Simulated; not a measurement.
# How the lattice of LuN takes up heat

LuN, cubic, space group Fm3̄m (No. 225); a = 4.702 Å. The phonons behind the curve were computed with PBEsol from force constants that density-functional perturbation theory gave on 4 × 4 × 4 wavevectors (a plane-wave cutoff of 420 eV and 16 × 16 × 16 k-points), at the computed lattice constants.

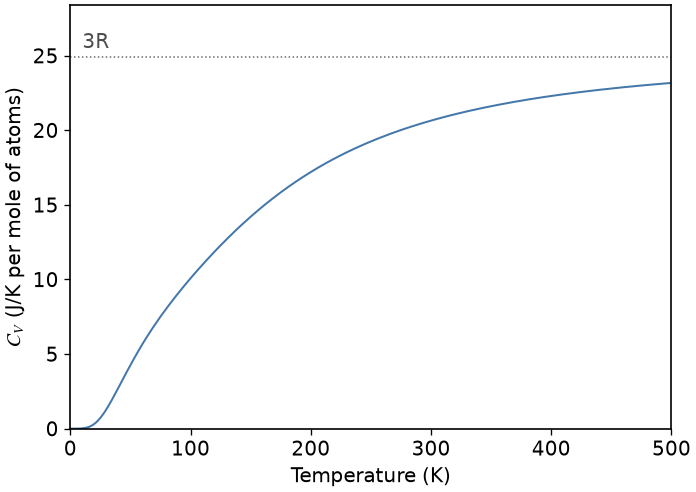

At 300 K the heat capacity is 20.7 J/K per mole of atoms, 83 % of the classical 3R = 24.9. Half of 3R is reached at 127 K and 90 % at 413 K. The highest phonon frequency is 601 cm⁻¹, which corresponds to 864 K: far below that temperature the stiffest modes are hardly excited. All of this is harmonic, at constant volume.

The run (DFPT phonons, PBEsol, LuN, 2 atoms, k-mesh 16×16×16, cutoff 420 eV, q-mesh 4×4×4) took 7.1 min on 4 threads of Arm Neoverse V2, shared host.
